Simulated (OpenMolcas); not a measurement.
# Multiconfigurational calculation, with input and output: Cr⁴⁺

- system: Cr⁴⁺, among 4 point charges of −2 e at 1.96 Å, tetrahedron (Td), whose field is part of the energies.
- method: state-averaged CASSCF, active space 2 electrons in the shell 3d, basis ANO-RCC-VDZP, DKH2 scalar Hamiltonian, spin-orbit coupling by RASSI with atomic mean-field integrals (OpenMolcas)

Input:
```
&GATEWAY
Coord
1

Cr 0.0 0.0 0.0
Basis=ANO-RCC-VDZP
Group=NoSym
NoMove
AngMom=0.0 0.0 0.0
AMFI
XField
4 Angstrom 0
1.131607 1.131607 1.131607 -2.000000
1.131607 -1.131607 -1.131607 -2.000000
-1.131607 1.131607 -1.131607 -2.000000
-1.131607 -1.131607 1.131607 -2.000000
&SEWARD
&RASSCF
FileOrb=start.orb
Symmetry=1
Spin=3
nActEl=2 0 0
Inactive=9
Ras2=5
CIRoot=10 10 1
SDav=10
CIMx=300
Iter=120 100
PrWF=0.3
OrbListing=Nothing
MaxOrb=0
>>> COPY $Project.JobIph JOB001
&RASSCF
FileOrb=start.orb
Symmetry=1
Spin=1
nActEl=2 0 0
Inactive=9
Ras2=5
CIRoot=15 15 1
SDav=15
CIMx=300
Iter=120 100
PrWF=0.3
OrbListing=Nothing
MaxOrb=0
>>> COPY $Project.JobIph JOB002
&RASSI
NrOfJobIphs=2 10 15
1 2 3 4 5 6 7 8 9 10
1 2 3 4 5 6 7 8 9 10 11 12 13 14 15
IphNames
JOB001
JOB002
EJob
SpinOrbit
DIPRint=1.0
SOCoupling=1000.0
Subsets=2
Property=9
'ANGMOM' 1 'ANGMOM' 2 'ANGMOM' 3 'MLTPL  1' 1 'MLTPL  1' 2 'MLTPL  1' 3
'AMFI' 1 'AMFI' 2 'AMFI' 3
SOProperty=3
'ANGMOM' 1 'ANGMOM' 2 'ANGMOM' 3
```

The file start.orb holds starting orbitals from an earlier step. A driver script formed the levels outside the program, from RASSI's spin-orbit matrix and the active-space energies, averaged over the components of each term or state.

Hardware: 1 thread of Arm Neoverse V1, 112 GiB of memory available, shared host.

Run as:
```bash
OMP_NUM_THREADS=1 MOLCAS_MEM=1689 MOLCAS_PROJECT=a pymolcas a.inp > a.log  # once for each step of the input, in one work folder
```

The program's output (extracts):
```
--- SEWARD ---
Basis set label: CR.ANO-RCC...5S4P2D1F.

      Electronic valence basis set:
      ------------------
      Associated Effective Charge  24.000000 au
      Associated Actual Charge     24.000000 au
      Nuclear Model: Point charge

      Shell  nPrim  nBasis  Cartesian Spherical Contaminant
         s      21       5        X
         p      15       4        X
         d      10       2                 X
         f       6       1                 X
                  Relativistic Douglas-Kroll-Hess integrals:
                    - DKH order of Hamiltonian: 2
                    - DKH order of Properties : 0
                  Atomic mean-field integrals
--- RASSCF ---
Wave function specifications:
      -----------------------------

      Number of closed shell electrons          18
      Number of electrons in active shells       2
      Max number of holes in RAS1 space          0
      Max nr of electrons in RAS3 space          0
      Number of inactive orbitals                9
      Number of active orbitals                  5
      Number of secondary orbitals              20
      Spin quantum number                      1.0
      State symmetry                             1
Orbital specifications:
      -----------------------

      Symmetry species                           1
                                                 a
      Frozen orbitals                            0
      Inactive orbitals                          9
      Active orbitals                            5
      RAS1 orbitals                              0
      RAS2 orbitals                              5
      RAS3 orbitals                              0
      Secondary orbitals                        20
      Deleted orbitals                           0
      Number of basis functions                 34
      Number of CSFs                            10
      Number of root(s) required                10
      Iter CI   SX   CI       RASSCF       Energy    max ROT     max BLB   max BLB  Level Ln srch  Step   QN
          iter iter root      energy       change     param      element    value   shift minimum  type update
 Nr of preliminary CI iterations:   1
      Total energies have been shifted. Add                -1000.00 au
        1   1    7    0   -54.16615761    0.00E+00  -2.89E-01*   8  21 1 -5.94E-01*  0.00   0.00    SX    NO
        2   1    7    0   -54.60141150   -4.35E-01* -3.25E-02    9  22 1  1.76E-01*  0.05   0.00    SX    NO
        3   1    6    0   -54.61280714   -1.14E-02*  2.47E-02    8  21 1 -2.84E-02*  0.00   0.00    SX    NO
        4   1    6    0   -54.61384183   -1.03E-03*  1.14E-02    9  22 1  1.54E-02*  0.01   0.00    SX    NO
        5   1    6    0   -54.61405345   -2.12E-04* -5.40E-03    7  20 1 -6.86E-03*  0.00   0.65    QN   YES
        6   1    5    0   -54.61413789   -8.44E-05* -6.73E-04    9  22 1 -4.70E-04*  0.00   1.01    QN   YES
        7   1    5    0   -54.61413830   -4.12E-07*  2.40E-04    9  22 1  2.43E-04*  0.00   0.66    QN   YES
        8   1    3    0   -54.61413845   -1.50E-07* -5.37E-06    9  10 1  2.08E-05   0.00   1.01    QN   YES
        9   1    3    0   -54.61413845   -4.58E-10   2.38E-06    8  13 1  6.39E-06   0.00   1.41    QN   YES
      Convergence after  9 iterations
       10   1    3    0   -54.61413845   -4.55E-11   2.38E-06    6  16 1 -5.03E-08   0.00   1.41    QN   YES
      Natural orbitals and occupation numbers for root  1
      sym 1:  -0.000000  -0.000000   1.000000  -0.000000   1.000000
      Natural orbitals and occupation numbers for root  2
      sym 1:   0.352992   0.647008   0.352992  -0.000000   0.647008
      Natural orbitals and occupation numbers for root  3
      sym 1:   0.229245   0.770755   0.770755  -0.000000   0.229245
::    RASSCF root number  1 Total energy:  -1054.64814137
::    RASSCF root number  2 Total energy:  -1054.64154617
::    RASSCF root number  3 Total energy:  -1054.64154617
::    RASSCF root number  4 Total energy:  -1054.64154617
::    RASSCF root number  5 Total energy:  -1054.63631723
::    RASSCF root number  6 Total energy:  -1054.63631723
::    RASSCF root number  7 Total energy:  -1054.63631723
::    RASSCF root number  8 Total energy:  -1054.55321765
::    RASSCF root number  9 Total energy:  -1054.55321765
::    RASSCF root number 10 Total energy:  -1054.55321765
--- RASSCF ---
Wave function specifications:
      -----------------------------

      Number of closed shell electrons          18
      Number of electrons in active shells       2
      Max number of holes in RAS1 space          0
      Max nr of electrons in RAS3 space          0
      Number of inactive orbitals                9
      Number of active orbitals                  5
      Number of secondary orbitals              20
      Spin quantum number                      0.0
      State symmetry                             1
Orbital specifications:
      -----------------------

      Symmetry species                           1
                                                 a
      Frozen orbitals                            0
      Inactive orbitals                          9
      Active orbitals                            5
      RAS1 orbitals                              0
      RAS2 orbitals                              5
      RAS3 orbitals                              0
      Secondary orbitals                        20
      Deleted orbitals                           0
      Number of basis functions                 34
      Number of CSFs                            15
      Number of root(s) required                15
      Iter CI   SX   CI       RASSCF       Energy    max ROT     max BLB   max BLB  Level Ln srch  Step   QN
          iter iter root      energy       change     param      element    value   shift minimum  type update
 Nr of preliminary CI iterations:   1
      Total energies have been shifted. Add                -1000.00 au
        1   1    6    0   -54.52925941    0.00E+00   1.83E-02   12  25 1 -8.64E-03*  0.00   0.00    SX    NO
        2   1    6    0   -54.52980888   -5.49E-04* -5.38E-03    7  20 1 -8.98E-03*  0.00   0.00    SX    NO
        3   1    6    0   -54.52987189   -6.30E-05*  2.51E-03    7  20 1  3.66E-03*  0.00   0.00    SX    NO
        4   1    6    0   -54.52988556   -1.37E-05*  1.35E-03    7  20 1 -1.70E-03*  0.00   0.00    SX    NO
        5   1    5    0   -54.52988896   -3.41E-06*  5.27E-04    7  20 1  8.08E-04*  0.00   0.66    QN   YES
        6   1    4    0   -54.52989023   -1.26E-06* -2.68E-05    7  20 1  2.52E-05   0.00   1.00    QN   YES
        7   1    4    0   -54.52989023   -1.29E-09   7.67E-06    7  20 1 -1.12E-05   0.00   0.70    QN   YES
      Convergence after  7 iterations
        8   1    4    0   -54.52989023   -2.88E-10   7.67E-06    9  13 1 -3.67E-07   0.00   0.70    QN   YES
      Natural orbitals and occupation numbers for root  1
      sym 1:   0.046418   0.148314   0.722294   0.360679   0.722294
      Natural orbitals and occupation numbers for root  2
      sym 1:   0.323856   0.009596   0.722294   0.221960   0.722294
      Natural orbitals and occupation numbers for root  3
      sym 1:   0.574780   0.594879   0.134511   0.463978   0.231852
::    RASSCF root number  1 Total energy:  -1054.57111446
::    RASSCF root number  2 Total energy:  -1054.57111446
::    RASSCF root number  3 Total energy:  -1054.56619036
::    RASSCF root number  4 Total energy:  -1054.56619036
::    RASSCF root number  5 Total energy:  -1054.56619036
::    RASSCF root number  6 Total energy:  -1054.53073821
::    RASSCF root number  7 Total energy:  -1054.52901265
::    RASSCF root number  8 Total energy:  -1054.52901265
::    RASSCF root number  9 Total energy:  -1054.52901265
::    RASSCF root number 10 Total energy:  -1054.52687816
::    RASSCF root number 11 Total energy:  -1054.52687816
::    RASSCF root number 12 Total energy:  -1054.52455764
::    RASSCF root number 13 Total energy:  -1054.52455764
::    RASSCF root number 14 Total energy:  -1054.52455764
::    RASSCF root number 15 Total energy:  -1054.36234803
--- RASSI ---
SPIN-FREE ENERGIES:
  (Shifted by EMIN (a.u.) =      -1054.6481413686)

 SF State       Relative EMIN(au)   Rel lowest level(eV)    D:o, cm**(-1)      L_eff

     1             0.0000000000        0.0000000000              0.0000         3.0
     2             0.0065951996        0.1794645249           1447.4790         3.0
     3             0.0065951996        0.1794645249           1447.4790         3.0
     4             0.0065951996        0.1794645249           1447.4790         3.0
     5             0.0118241391        0.3217512171           2595.0986         3.0
     6             0.0118241391        0.3217512171           2595.0986         3.0
     7             0.0118241391        0.3217512171           2595.0986         3.0
    11             0.0770269107        2.0960090194          16905.4528         2.1
    12             0.0770269107        2.0960090194          16905.4528         2.1
    13             0.0819510102        2.2300005912          17986.1677         2.0
    14             0.0819510102        2.2300005912          17986.1677         2.0
    15             0.0819510102        2.2300005912          17986.1677         2.0
    10             0.0949237222        2.5830060684          20833.3489         1.0
     8             0.0949237222        2.5830060684          20833.3489         1.0
     9             0.0949237222        2.5830060684          20833.3489         1.0
    16             0.1174031547        3.1947025889          25767.0141         4.0
    17             0.1191287209        3.2416576364          26145.7321         4.0
    18             0.1191287209        3.2416576364          26145.7321         4.0
    19             0.1191287209        3.2416576364          26145.7321         4.0
    20             0.1212632096        3.2997400341          26614.1982         4.0
    21             0.1212632096        3.2997400341          26614.1982         4.0
    22             0.1235837309        3.3628846365          27123.4938         4.0
    23             0.1235837309        3.3628846365          27123.4938         4.0
    24             0.1235837309        3.3628846365          27123.4938         4.0
    25             0.2857933345        7.7768328115          62724.3867         0.0
     Dipole printing threshold changed to   1.00000000E+00

++ Dipole transition strengths (spin-free states):
   -----------------------------------------------
     for osc. strength at least  1.00000000E+00

  ( Max oscillator strength is only    3.4204191779477582E-006 )
--
Eigenvalues of complex Hamiltonian:
   -----------------------------------
  (Shifted by EMIN (a.u.) =      -1054.6481413686)

 SO State       Relative EMIN(au)   Rel lowest level(eV)    D:o, cm**(-1)     J-value

     1            -0.0007453740        0.0000000000              0.0000         2.2
     2            -0.0007453740        0.0000000000              0.0000         2.2
     3            -0.0007453740        0.0000000000              0.0000         2.2
     4             0.0055774775        0.1720535541           1387.7055         1.7
     5             0.0055774775        0.1720535541           1387.7055         2.2
     6             0.0058233363        0.1787437121           1441.6653         2.4
     7             0.0063860677        0.1940564128           1565.1705         2.6
     8             0.0063860677        0.1940564128           1565.1705         2.5
     9             0.0063860677        0.1940564128           1565.1705         2.6
    10             0.0066263480        0.2005947729           1617.9060         2.7
    11             0.0066263480        0.2005947729           1617.9060         2.4
    12             0.0066263480        0.2005947729           1617.9060         2.5
    13             0.0111481726        0.3236398891           2610.3317         2.5
    14             0.0111481726        0.3236398891           2610.3317         2.7
    15             0.0111481726        0.3236398891           2610.3317         2.5
    16             0.0119682319        0.3459548401           2790.3140         2.8
    17             0.0119682319        0.3459548401           2790.3140         3.1
    18             0.0133123813        0.3825310067           3085.3206         2.3
    19             0.0133123813        0.3825310067           3085.3206         3.2
    20             0.0133123813        0.3825310067           3085.3206         3.5
    21             0.0141119613        0.4042886889           3260.8082         3.2
    22             0.0768673920        2.1119509529          17034.0332         1.7
    23             0.0768673920        2.1119509529          17034.0332         1.5
    24             0.0816602164        2.2423703486          18085.9366         1.8
    25             0.0816602164        2.2423703486          18085.9366         1.4
    26             0.0816602164        2.2423703486          18085.9366         1.5
    27             0.0933117965        2.5594259954          20643.1628         0.0
    28             0.0941542846        2.5823512647          20828.0676         0.6
    29             0.0941542846        2.5823512647          20828.0676         0.6
    30             0.0941542846        2.5823512647          20828.0676         1.0
    31             0.0959307421        2.6306911345          21217.9549         1.0
    32             0.0959307421        2.6306911345          21217.9549         2.0
    33             0.0960517545        2.6339840500          21244.5141         1.0
    34             0.0960517545        2.6339840500          21244.5141         1.8
    35             0.0960517545        2.6339840500          21244.5141         1.8
    36             0.1174263942        3.2156176253          25935.7052         3.2
    37             0.1191506313        3.2625365084          26314.1316         3.7
    38             0.1191506313        3.2625365084          26314.1316         1.7
    39             0.1191506313        3.2625365084          26314.1316         3.8
    40             0.1212893377        3.3207336754          26783.5234         3.5
    41             0.1212893377        3.3207336754          26783.5234         2.8
Weights of the five most important spin-orbit-free states for each spin-orbit state.

 SO State  Total energy (au)           Spin-free states, spin, and weights
 -------------------------------------------------------------------------------------------------------
    1        -0.000745       1 1.0  0.9010    4 1.0  0.0335    2 1.0  0.0322    3 1.0  0.0310    7 1.0  0.0007
    2        -0.000745       1 1.0  0.9010    4 1.0  0.0406    3 1.0  0.0296    2 1.0  0.0266    7 1.0  0.0009
    3        -0.000745       1 1.0  0.9010    2 1.0  0.0379    3 1.0  0.0361    4 1.0  0.0226    5 1.0  0.0009
    4         0.005577       3 1.0  0.3653    4 1.0  0.2297    2 1.0  0.1915    7 1.0  0.1034    6 1.0  0.0607
    5         0.005577       2 1.0  0.3328    4 1.0  0.2947    3 1.0  0.1590    5 1.0  0.0933    6 1.0  0.0810
    6         0.005823       4 1.0  0.3333    2 1.0  0.3333    3 1.0  0.3333    7 1.0  0.0000    6 1.0  0.0000
    7         0.006386       4 1.0  0.3796    2 1.0  0.3544    1 1.0  0.0951    3 1.0  0.0700    6 1.0  0.0572
    8         0.006386       4 1.0  0.3987    3 1.0  0.3553    1 1.0  0.0951    2 1.0  0.0499    7 1.0  0.0479
    9         0.006386       2 1.0  0.3996    3 1.0  0.3787    1 1.0  0.0951    5 1.0  0.0595    4 1.0  0.0256
   10         0.006626       4 1.0  0.5004    2 1.0  0.2988    3 1.0  0.1489    6 1.0  0.0245    7 1.0  0.0232
   11         0.006626       3 1.0  0.4778    4 1.0  0.3733    2 1.0  0.0970    5 1.0  0.0229    7 1.0  0.0228
   12         0.006626       2 1.0  0.5523    3 1.0  0.3214    4 1.0  0.0744    5 1.0  0.0248    6 1.0  0.0213
```

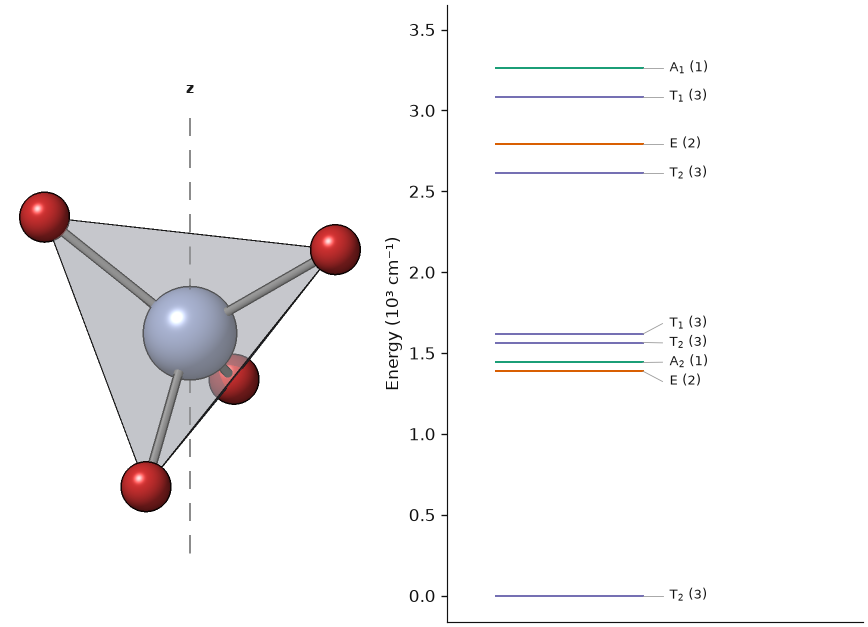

*Cr⁴⁺ (3d²) among 4 point charges of −2 e at 1.96 Å, arranged as: tetrahedron (Td), with its levels. Labels give the representation in O, Td, D4 or D3 as the site allows (double group for half-integer spin) where it could be assigned and, in brackets, the degeneracy; spin-free states, where drawn, share the zero of the spin-orbit levels.*

The ground level is T₂, 3-fold degenerate, 100 % from states of spin multiplicity 3. The next level lies at 1,390 cm⁻¹ (E).

Key numbers:

- outcome: converged
- energy of the lowest spin-free term: −1054.64814 hartree
- energy of the lowest spin-orbit level: −1054.64889 hartree
- largest spread among components of a term: 0.0 cm⁻¹
- wall time: 5 s

Notes:

Without dynamic correlation the splittings between terms come out too large, often by 20 to 50 %. To bear in mind: point charges lack covalency, field too small at true ligand charges.
